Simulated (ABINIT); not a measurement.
# GaN (F-43m): G0W0 in ABINIT against the plane-wave cutoff, part 2 of 2

Wanted: the cheapest plane-wave cutoff that holds the gap of GaN (F-43m).

ABINIT 10.8.3; PBE and many-body steps on it, plane waves. Known limits of the many-body steps: not at the basis limit; exchange with frozen shells missing; no spin-orbit coupling.

So far. Step 5 (Empty states on the mesh, 6×6×6 mesh, 122 bands): On this mesh the gap is 1.758 eV. Step 6 (Screening, 6×6×6 mesh, 114 bands, screening to 261.2 eV): Local fields lower ε∞ by 7 %.

## Step 8: Screening, 6×6×6 mesh, 114 bands, screening to 261.2 eV

This step: RPA screening on PBE, plane waves, norm-conserving pseudopotentials.

run.abi

```
acell 3*1.0 Angstrom
rprim 
  0.000000000000 2.253500607500 2.253500607500
  2.253500607500 0.000000000000 2.253500607500
  2.253500607500 2.253500607500 0.000000000000
ntypat 2
znucl 31 7
natom 2
typat 1 2
xred 
  0.000000000000 0.000000000000 0.000000000000
  0.750000000000 0.750000000000 0.750000000000
pp_dirpath "pseudos"
pseudos "Ga.upf, N.upf"
ecut 29
ngkpt 6 6 6
nshiftk 1
shiftk 0 0 0
kptopt 1
chksymbreak 0
istwfk *1
occopt 1
irdwfk 1
optdriver 3
nband 114
ecuteps 9.6
inclvkb 2
awtr 1
symchi 1
indata_prefix "in"
outdata_prefix "out"
tmpdata_prefix "tmp"
```

The run is started by

```bash
$ OMP_NUM_THREADS=1 mpirun -n 8 abinit run.abi > log
```

What it wrote:

```text
.Version 10.8.3 of ABINIT. v10.8.2 released Aug 2026.

 Symmetries : space group F-4 3 m (#216); Bravais cF (face-center cubic)
[... echo of the input left out ...]
== DATASET  1 ==================================================================
-   mpi_nproc: 8, omp_nthreads: 1 (-1 if OMP is not activated)

--- !DatasetInfo
iteration_state: {dtset: 1, }
dimensions: {natom: 2, nkpt: 16, mband: 114, nsppol: 1, nspinor: 1, nspden: 1, mpw: 1167, }
cutoff_energies: {ecut:  29.0, pawecutdg:  -1.0, }
electrons: {nelect:   1.80000000E+01, charge:   0.00000000E+00, occopt:   1.00000000E+00, tsmear:   1.00000000E-02, }

 SCREENING: Calculation of the susceptibility and dielectric matrices

 Based on a program developped by R.W. Godby, V. Olevano, G. Onida, and L. Reining.
 Incorporated in ABINIT by V. Olevano, G.-M. Rignanese, and M. Torrent.
.Using double precision arithmetic ; gwpc =  8

[... cell and pseudopotentials left out ...]
--------------------------------------------------------------------------------

 ==== K-mesh for the wavefunctions ====
 Number of points in the irreducible wedge :    16
[... list of points left out ...]
 Together with 24 symmetry operations and time-reversal symmetry
 yields   216 points in the full Brillouin Zone.

 ==== Q-mesh for the screening function ====
 Number of points in the irreducible wedge :    16
[... list of points left out ...]
 Together with 24 symmetry operations and time-reversal symmetry
 yields   216 points in the full Brillouin Zone.

 setmesh: FFT mesh size selected  =    24x   24x   24
          total number of points  =        13824

 vcoul_init : cutoff-mode = AUXILIARY_FUNCTION
 q-points for optical limit:   1
     1)      0.000010    0.000020    0.000030

- screening: taking advantage of time-reversal symmetry
- Maximum band index for partially occupied states nbvw = 9
- Remaining bands to be divided among processors   nbcw = 105
- Number of bands treated by each node ~13

 Number of electrons calculated from density =   18.0000; Expected =   18.0000
 average of density, n =  0.116539
 r_s =    1.2700
 omega_plasma =   32.9300 [eV]

 calculating chi0 at frequencies [eV] :
  1    0.000000E+00    0.000000E+00
  2    0.000000E+00    3.293002E+01

--------------------------------------------------------------------------------
  q-point number  1        q = ( 0.000000, 0.000000, 0.000000) [r.l.u.]
--------------------------------------------------------------------------------
[... chi0 elements left out ...]
 For q-point:  0.000010 0.000020 0.000030
  dielectric constant =   6.4385
  dielectric constant without local fields =   6.9359

  Average fulfillment of the sum rule on Im[epsilon] for q-point    1 :     84.98  [%]
[... wings left out ...]
  q-point number  2        q = ( 0.166667, 0.000000, 0.000000) [r.l.u.]
--------------------------------------------------------------------------------
[... chi0 elements left out ...]
  Average fulfillment of the sum rule on Im[epsilon] for q-point    2 :    114.48  [%]

 [... 14 further q-points ...]
```

Wall time 52 s (8 MPI ranks of Arm Neoverse V2, shared host); peak memory 1.3 GiB; 6.9 min of CPU time.

This step gave:

- ε∞ with local fields, on this mesh, along the program's q direction: 6.439
- the same without local fields: 6.936
- plasma frequency: 32.93 eV
- plane waves in the screening matrix: 229

## Step 9: 29 Ha

The self-energy is evaluated for the states that the input lists, and the levels follow from it, in one-shot runs by the linearised quasiparticle equation.

This step: G0W0 on PBE, plane waves, norm-conserving pseudopotentials.

Edit run.abi of step 8 so:

```diff
@@ -23,8 +23,15 @@
 irdwfk 1
-optdriver 3
+optdriver 4
 nband 114
+gwcalctyp 0
+ecutsigx 29
+symsigma 1
+nkptgw 1
+kptgw 
+  0.0000000000 0.0000000000 0.0000000000
+bdgw 
+  7 13
 ecuteps 9.6
-inclvkb 2
-awtr 1
-symchi 1
+irdscr 1
+ppmodel 1
 indata_prefix "in"
```

What it wrote:

```text
.Version 10.8.3 of ABINIT. v10.8.2 released Aug 2026.

 Symmetries : space group F-4 3 m (#216); Bravais cF (face-center cubic)
[... echo of the input left out ...]
== DATASET  1 ==================================================================
-   mpi_nproc: 8, omp_nthreads: 1 (-1 if OMP is not activated)

--- !DatasetInfo
iteration_state: {dtset: 1, }
dimensions: {natom: 2, nkpt: 16, mband: 114, nsppol: 1, nspinor: 1, nspden: 1, mpw: 1167, }
cutoff_energies: {ecut:  29.0, pawecutdg:  -1.0, }
electrons: {nelect:   1.80000000E+01, charge:   0.00000000E+00, occopt:   1.00000000E+00, tsmear:   1.00000000E-02, }

 SIGMA: Calculation of the GW corrections

 Based on a program developped by R.W. Godby, V. Olevano, G. Onida, and L. Reining.
 Incorporated in ABINIT by V. Olevano, G.-M. Rignanese, and M. Torrent.
.Using double precision arithmetic ; gwpc =  8

[... cell and pseudopotentials left out ...]
--------------------------------------------------------------------------------

 ==== K-mesh for the wavefunctions ====
 Number of points in the irreducible wedge :    16
[... list of points left out ...]
 Together with 24 symmetry operations and time-reversal symmetry
 yields   216 points in the full Brillouin Zone.

 ==== Q-mesh for screening function ====
 Number of points in the irreducible wedge :    16
[... list of points left out ...]
 Together with 24 symmetry operations and time-reversal symmetry
 yields   216 points in the full Brillouin Zone.

 vcoul_init : cutoff-mode = AUXILIARY_FUNCTION
 q-points for optical limit:   1
     1)      0.000010    0.000020    0.000030
 setmesh: FFT mesh size selected  =    30x   30x   30
          total number of points  =        27000

 Number of electrons calculated from density =   18.0000; Expected =   18.0000
[...]
number of q-points in BZ                          216
 number of frequencies for dSigma/dE                 9
 frequency step for dSigma/dE [eV]                0.25
 number of omega for Sigma on real axis              0
 max omega for Sigma on real axis  [eV]           0.00
 zcut for avoiding poles [eV]                     0.10

 EPSILON^-1 parameters (SCR file):
 dimension of the eps^-1 matrix on file            229
 dimension of the eps^-1 matrix used               229
 number of plane-waves for wavefunctions          1139
 number of bands                                   114
 number of q-points in IBZ                          16
 number of frequencies                               2
 number of real frequencies                          1
 number of imag frequencies                          1

 matrix elements of self-energy operator (all in [eV])

 Perturbative Calculation

--- !SelfEnergy_ee
iteration_state: {dtset: 1, }
kpoint     : [   0.000,    0.000,    0.000, ]
spin       : 1
KS_gap     :    1.737
QP_gap     :    2.062
Delta_QP_KS:    0.325
data: !SigmaeeData |
     Band     E0 <VxcDFT>   SigX SigC(E0)      Z dSigC/dE  Sig(E)    E-E0       E
        7   5.344 -18.351 -21.247   2.660   0.796  -0.257 -18.539  -0.188   5.156
        8   5.344 -18.351 -21.247   2.660   0.796  -0.257 -18.539  -0.188   5.156
        9   5.344 -18.351 -21.247   2.660   0.796  -0.257 -18.539  -0.188   5.156
       10   7.081 -13.894  -9.993  -3.735   0.820  -0.220 -13.757   0.137   7.218
       11  15.678 -12.145  -7.204  -4.879   0.832  -0.202 -12.093   0.052  15.730
       12  15.678 -12.145  -7.204  -4.879   0.832  -0.202 -12.093   0.052  15.730
       13  15.678 -12.145  -7.204  -4.879   0.832  -0.202 -12.093   0.052  15.730

== END DATASET(S) ==============================================================
================================================================================

 -outvars: echo values of variables after computation  --------
           etotal      0.0000000000E+00
            nband         114
             nkpt          16
          spgroup         216
 [... the other variables as echoed above ...]

 Calculation completed.
```

Wall time 5.4 s (8 MPI ranks); peak memory 1.2 GiB.

Numbers from this step:

```
G0W0 gap on the points computed              : 2.062 eV
starting gap on the mesh                     : 1.737 eV
k of the valence top                         : 0, 0, 0
k of the conduction bottom                   : 0, 0, 0
Z at the valence top                         : 0.796
Z at the conduction bottom                   : 0.82
least direct G0W0 gap on the computed points : 2.062 eV
```

The gap on the mesh goes from 1.74 eV to 2.06 eV, a correction of +0.33 eV.

## Step 10: Screening, 6×6×6 mesh, 114 bands, screening to 261.2 eV

This step: RPA screening on PBE, plane waves, norm-conserving pseudopotentials.

Edit run.abi of step 9 so:

```diff
@@ -14,3 +14,3 @@
 pseudos "Ga.upf, N.upf"
-ecut 29
+ecut 36
 ngkpt 6 6 6
@@ -23,15 +23,8 @@
 irdwfk 1
-optdriver 4
+optdriver 3
 nband 114
-gwcalctyp 0
-ecutsigx 29
-symsigma 1
-nkptgw 1
-kptgw 
-  0.0000000000 0.0000000000 0.0000000000
-bdgw 
-  7 13
 ecuteps 9.6
-irdscr 1
-ppmodel 1
+inclvkb 2
+awtr 1
+symchi 1
 indata_prefix "in"
```

What it wrote:

```text
.Version 10.8.3 of ABINIT. v10.8.2 released Aug 2026.

 Symmetries : space group F-4 3 m (#216); Bravais cF (face-center cubic)
[... echo of the input left out ...]
== DATASET  1 ==================================================================
-   mpi_nproc: 8, omp_nthreads: 1 (-1 if OMP is not activated)

--- !DatasetInfo
iteration_state: {dtset: 1, }
dimensions: {natom: 2, nkpt: 16, mband: 114, nsppol: 1, nspinor: 1, nspden: 1, mpw: 1639, }
cutoff_energies: {ecut:  36.0, pawecutdg:  -1.0, }
[...]
--------------------------------------------------------------------------------
[... chi0 elements left out ...]
 For q-point:  0.000010 0.000020 0.000030
  dielectric constant =   6.3868
  dielectric constant without local fields =   6.8827

  Average fulfillment of the sum rule on Im[epsilon] for q-point    1 :     84.96  [%]
[... wings left out ...]
  q-point number  2        q = ( 0.166667, 0.000000, 0.000000) [r.l.u.]
--------------------------------------------------------------------------------
[... chi0 elements left out ...]
  Average fulfillment of the sum rule on Im[epsilon] for q-point    2 :    114.31  [%]

 [... 14 further q-points ...]
```

Wall time 49 s (8 MPI ranks); peak memory 1.4 GiB.

This step gave:

* ε∞ with local fields, on this mesh, along the program's q direction: 6.387
* the same without local fields: 6.883
* plasma frequency: 32.93 eV
* plane waves in the screening matrix: 229

## Step 11: 36 Ha

This step: G0W0 on PBE, plane waves, norm-conserving pseudopotentials.

Edit run.abi of step 10 so:

```diff
@@ -23,8 +23,15 @@
 irdwfk 1
-optdriver 3
+optdriver 4
 nband 114
+gwcalctyp 0
+ecutsigx 36
+symsigma 1
+nkptgw 1
+kptgw 
+  0.0000000000 0.0000000000 0.0000000000
+bdgw 
+  7 13
 ecuteps 9.6
-inclvkb 2
-awtr 1
-symchi 1
+irdscr 1
+ppmodel 1
 indata_prefix "in"
```

What it wrote:

```text
.Version 10.8.3 of ABINIT. v10.8.2 released Aug 2026.

 Symmetries : space group F-4 3 m (#216); Bravais cF (face-center cubic)
[... echo of the input left out ...]
== DATASET  1 ==================================================================
-   mpi_nproc: 8, omp_nthreads: 1 (-1 if OMP is not activated)

--- !DatasetInfo
iteration_state: {dtset: 1, }
dimensions: {natom: 2, nkpt: 16, mband: 114, nsppol: 1, nspinor: 1, nspden: 1, mpw: 1639, }
cutoff_energies: {ecut:  36.0, pawecutdg:  -1.0, }
[...]
11  15.678 -12.135  -7.192  -4.880   0.833  -0.201 -12.082   0.053  15.731
       12  15.678 -12.135  -7.192  -4.880   0.833  -0.201 -12.082   0.053  15.731
       13  15.678 -12.135  -7.192  -4.880   0.833  -0.201 -12.082   0.053  15.731

== END DATASET(S) ==============================================================
================================================================================

 -outvars: echo values of variables after computation  --------
           etotal      0.0000000000E+00
            nband         114
             nkpt          16
          spgroup         216
 [... the other variables as echoed above ...]

 Calculation completed.
```

The job ended after 5.7 s (8 MPI ranks; peak memory 1.2 GiB).

This step gave:

```yaml
g0w0_gap_on_the_points_computed: 2.107 eV
starting_gap_on_the_mesh: 1.759 eV
k_of_the_valence_top: 0, 0, 0
k_of_the_conduction_bottom: 0, 0, 0
least_direct_g0w0_gap_on_the_computed_points: 2.107 eV
```

Against the run before, the gap moves by +0.045 eV.

## Step 12: Screening, 6×6×6 mesh, 114 bands, screening to 261.2 eV

This step: RPA screening on PBE, plane waves, norm-conserving pseudopotentials.

Edit run.abi of step 11 so:

```diff
@@ -14,3 +14,3 @@
 pseudos "Ga.upf, N.upf"
-ecut 36
+ecut 45
 ngkpt 6 6 6
@@ -23,15 +23,8 @@
 irdwfk 1
-optdriver 4
+optdriver 3
 nband 114
-gwcalctyp 0
-ecutsigx 36
-symsigma 1
-nkptgw 1
-kptgw 
-  0.0000000000 0.0000000000 0.0000000000
-bdgw 
-  7 13
 ecuteps 9.6
-irdscr 1
-ppmodel 1
+inclvkb 2
+awtr 1
+symchi 1
 indata_prefix "in"
```

What it wrote:

```text
.Version 10.8.3 of ABINIT. v10.8.2 released Aug 2026.

 Symmetries : space group F-4 3 m (#216); Bravais cF (face-center cubic)
[... echo of the input left out ...]
== DATASET  1 ==================================================================
-   mpi_nproc: 8, omp_nthreads: 1 (-1 if OMP is not activated)

--- !DatasetInfo
iteration_state: {dtset: 1, }
dimensions: {natom: 2, nkpt: 16, mband: 114, nsppol: 1, nspinor: 1, nspden: 1, mpw: 2252, }
cutoff_energies: {ecut:  45.0, pawecutdg:  -1.0, }
[...]
--------------------------------------------------------------------------------
[... chi0 elements left out ...]
 For q-point:  0.000010 0.000020 0.000030
  dielectric constant =   6.3867
  dielectric constant without local fields =   6.8827

  Average fulfillment of the sum rule on Im[epsilon] for q-point    1 :     85.01  [%]
[... wings left out ...]
  q-point number  2        q = ( 0.166667, 0.000000, 0.000000) [r.l.u.]
--------------------------------------------------------------------------------
[... chi0 elements left out ...]
  Average fulfillment of the sum rule on Im[epsilon] for q-point    2 :    114.38  [%]

 [... 14 further q-points ...]
```

Elapsed: 64 s, on 8 MPI ranks; peak memory 1.7 GiB.

This step gave:

```
ε∞ with local fields, on this mesh, along the program's q direction : 6.387
the same without local fields                                       : 6.883
plasma frequency                                                    : 32.93 eV
plane waves in the screening matrix                                 : 229
```

## Step 13: 45 Ha

This step: G0W0 on PBE, plane waves, norm-conserving pseudopotentials.

Edit run.abi of step 12 so:

```diff
@@ -23,8 +23,15 @@
 irdwfk 1
-optdriver 3
+optdriver 4
 nband 114
+gwcalctyp 0
+ecutsigx 45
+symsigma 1
+nkptgw 1
+kptgw 
+  0.0000000000 0.0000000000 0.0000000000
+bdgw 
+  7 13
 ecuteps 9.6
-inclvkb 2
-awtr 1
-symchi 1
+irdscr 1
+ppmodel 1
 indata_prefix "in"
```

What it wrote:

```text
.Version 10.8.3 of ABINIT. v10.8.2 released Aug 2026.

 Symmetries : space group F-4 3 m (#216); Bravais cF (face-center cubic)
[... echo of the input left out ...]
== DATASET  1 ==================================================================
-   mpi_nproc: 8, omp_nthreads: 1 (-1 if OMP is not activated)

--- !DatasetInfo
iteration_state: {dtset: 1, }
dimensions: {natom: 2, nkpt: 16, mband: 114, nsppol: 1, nspinor: 1, nspden: 1, mpw: 2252, }
cutoff_energies: {ecut:  45.0, pawecutdg:  -1.0, }
[...]
11  15.677 -12.135  -7.192  -4.880   0.833  -0.201 -12.082   0.053  15.730
       12  15.677 -12.135  -7.192  -4.880   0.833  -0.201 -12.082   0.053  15.730
       13  15.677 -12.135  -7.192  -4.880   0.833  -0.201 -12.082   0.053  15.730

== END DATASET(S) ==============================================================
================================================================================

 -outvars: echo values of variables after computation  --------
           etotal      0.0000000000E+00
            nband         114
             nkpt          16
          spgroup         216
 [... the other variables as echoed above ...]

 Calculation completed.
```

Wall time 5.9 s (8 MPI ranks); peak memory 1.3 GiB; 46 s of CPU time.

This step gave:

* G0W0 gap on the points computed: 2.116 eV
* starting gap on the mesh: 1.758 eV
* k of the valence top: 0, 0, 0
* k of the conduction bottom: 0, 0, 0
* least direct G0W0 gap on the computed points: 2.116 eV

Against the run before, the gap moves by +0.009 eV.

## Step 14: The runs together

Times are wall times on 8 MPI ranks of Arm Neoverse V2, shared host, good to a factor of about two. A run's time includes the screening step that it read.

```
  run   mesh  bands  screening cutoff (eV)  DFT gap (eV)  gap on the mesh (eV)  direct (eV)  ε∞ used  time
22 Ha  6×6×6    114                  261.2         1.627                 1.908        1.908     6.81  59 s
29 Ha  6×6×6    114                  261.2         1.737                 2.062        2.062     6.44  58 s
36 Ha  6×6×6    114                  261.2         1.759                 2.107        2.107     6.39  55 s
45 Ha  6×6×6    114                  261.2         1.758                 2.116        2.116     6.39  70 s
```

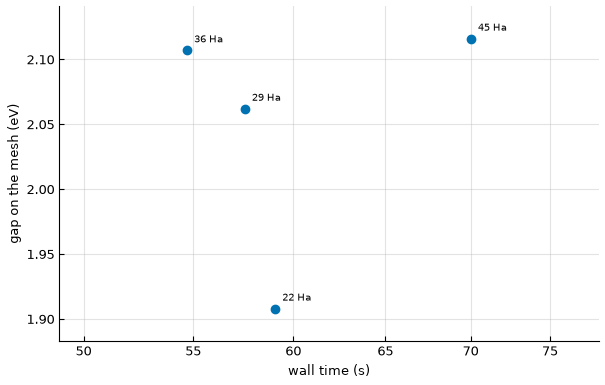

Result against wall time.

## Step 15: Results

```
22 Ha        : 1.908 eV
29 Ha        : 2.062 eV
36 Ha        : 2.107 eV
45 Ha        : 2.116 eV
known limits : not at the basis limit; exchange with frozen shells missing; no spin-orbit coupling
```

The setting moved: plane-wave cutoff. From 22 Ha to 45 Ha the gap moves by +0.21 eV. It holds to 0.03 eV from 36 Ha on. Bands and screening cutoff are coupled, so a series along one setting does not show full convergence. Bands and cutoff are finite, so the gap is not at the basis limit. The miss can reach some tenths of an eV and take either sign; the mesh is an error of its own. In the G0W0 runs levels were corrected at 1 k point alone, so a gap called «on the mesh» is the least over those, and an edge elsewhere would be missed. The norm-conserving file of at least one element keeps a d shell over frozen s and p shells of the same row. Exchange with those shells is missing from the self-energy, an error of 0.3 to 0.9 eV in cases checked, whose sign depends on which edge lies on those atoms. The many-body steps are scalar-relativistic: spin-orbit coupling is not in them.

[Paths, hosts, dates, memory and timing lines, banners, echoed tables and standing remarks are left out of the program output.]

[Logs are printed without paths, hosts, clocks, repeated set-up lines and the standing remarks that a program may print on its own settings, such as how far it seeks lower states.]

[Runs of the session that timed out or met a known fault of the program may be left out.]

[Hosts, paths, dates, database ids (printed as entryN), source tags and the programs' standing remarks are cut or masked in the printed files.]

[G0W0 gaps are taken among the corrected bands and points alone; a level outside them can change the order at an edge.]

[Where the unnamed code stands beside ABINIT at settings called matched, ABINIT's density can come from a denser mesh and the files from another edition; pairs whose starting gaps differed by over 0.03 eV were left out, so agreement reads better than it is.]
